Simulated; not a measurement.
# BNH3+ (triplet): trial inputs and their diagnosis

2 inputs are run for BNH3+ (triplet) as typed; the log has to tell whether the result can be used and what must change.

The runs use an electronic-structure code, Gaussian basis; the settings change from run to run.

22 further runs of the same task are left out: 1 for a known fault of the program, 8 that didn't finish, 13 set aside as unsound or not needed.

## (1) The geometry

The geometry is a PBE0/def2-TZVP stationary point (not a proven minimum) of the parent state, kept for this charge and spin.

5 atoms, charge 1, spin multiplicity 3.

Atoms are counted from 1 here; the program's logs count them from 0.

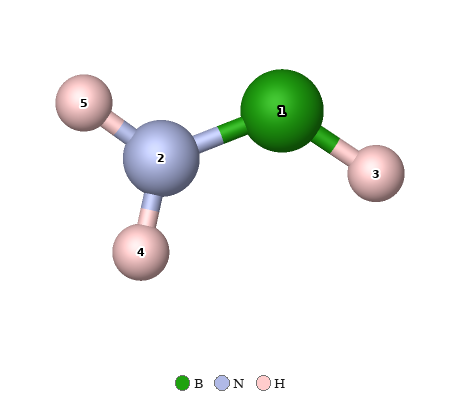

The geometry (boron green, nitrogen light blue, hydrogen pink); atoms are numbered from 1 in the order of the file.

As a file:

```
B     0.0000   -0.1798    0.7865
N     0.0000    0.0674   -0.5650
H     0.0000    0.6578    1.6392
H     0.0000    0.9957   -0.9652
H     0.0000   -0.6620   -1.2589
```

## (2) Try 1

Contents of in.yaml:

```yaml
crystal:
  periodic: [false, false, false]
  atoms:
    - {symbol: B, position_ang: [0.000000, -0.179775, 0.786527]}
    - {symbol: N, position_ang: [0.000000, 0.067403, -0.564987]}
    - {symbol: H, position_ang: [0.000000, 0.657847, 1.639246]}
    - {symbol: H, position_ang: [0.000000, 0.995722, -0.965199]}
    - {symbol: H, position_ang: [0.000000, -0.661987, -1.258945]}
basis:
  gaussian: {orbitals: cc-pVDZ, point_charges: [{charge: -0.50, position_ang: [4.880, -0.682, -0.676]}]}
total_charge: 1
magnetization: {spin_polarized: false, initial_magnetization: 2}
correlation: {method: sc_nevpt2, electrons: outside_noble_gas, active_space: {window: {electrons: 4, orbitals: 4}, states: [{multiplicity: 3, weights: [1, 1]}], root: 5}}
```

On the command line:

```console
dft run in.yaml --threads 1 --pin off --events-out ev --progress --plain --max-ram 2393MiB
```

What it wrote:

```text
Error: the active space averages no state 5, counted from zero
```

It took 0.03 s on 1 thread of Arm Neoverse V1, shared host.

What is wrong: The run was refused. The root asked for lies beyond the states averaged. Cure: average more states or name a lower root.

## (3) Try 2

Contents of in.yaml:

```yaml
crystal:
  periodic: [false, false, false]
  atoms:
    - {symbol: B, position_ang: [0.000000, -0.179775, 0.786527]}
    - {symbol: N, position_ang: [0.000000, 0.067403, -0.564987]}
    - {symbol: H, position_ang: [0.000000, 0.657847, 1.639246]}
    - {symbol: H, position_ang: [0.000000, 0.995722, -0.965199]}
    - {symbol: H, position_ang: [0.000000, -0.661987, -1.258945]}
basis:
  gaussian: {orbitals: cc-pVDZ}
total_charge: 1
magnetization: {spin_polarized: false, initial_magnetization: 2}
correlation: {active_space: {ras: {orbitals: [4, 2, 35], electrons: 7, max_holes: 2, max_particles: 2}, fixed_orbitals: true}}
```

Same command.

What it wrote:

```text
Functional definition: HF
  name "HF"
  cite "Fock, Z. Phys. 61, 126 (1930) doi:10.1007/BF01340294"
  parent pbe
  exchange = exact_x
  correlation = 0
396 factors; integrals over basis functions are off by at most 1.3e-3 eV
mean field evaluation 1: about -2181.6858 eV, gradient 4.6e1 eV
mean field evaluation 2: about -2181.6856 eV, gradient 4.7e1 eV
mean field evaluation 4: about -2189.5829 eV, gradient 1.5e1 eV
mean field evaluation 8: about -2190.3660 eV, gradient 6.9e-2 eV
mean field evaluation 16: about -2187.6685 eV, gradient 2.5e-1 eV
mean field evaluation 32: about -2190.3401 eV, gradient 1.4e0 eV
mean field -2190.36604072 eV, -80.4944673129 hartree, gradient 2.5e-6 eV, S^2 2.000000; 3 other end points of the search recorded, 0 dependent functions left out
reference -2190.36604072 eV, -80.4944673129 hartree; 8, 6 occupied and 35, 37 virtual orbitals, 396 factors
Error: 7 electrons in 41 orbitals form no window around the highest filled level of the reference
```

Run time: 0.33 s. Hardware: 1 thread of Arm Neoverse V1, shared host.

What is wrong: The run stopped with an error. The electron count of the restricted space is wrong. To mend it, count the correlated electrons again.

## (4) Summary

| try | level | ended | cause | time |
| --- | --- | --- | --- | --- |
| 1 | NEVPT2(4,4)/cc-pVDZ | refused | the root asked for lies beyond the states averaged | 0.03 s |
| 2 | CISD/cc-pVDZ | stopped by an error | the electron count of the restricted space is wrong | 0.33 s |

1 refused, 1 stopped by an error.
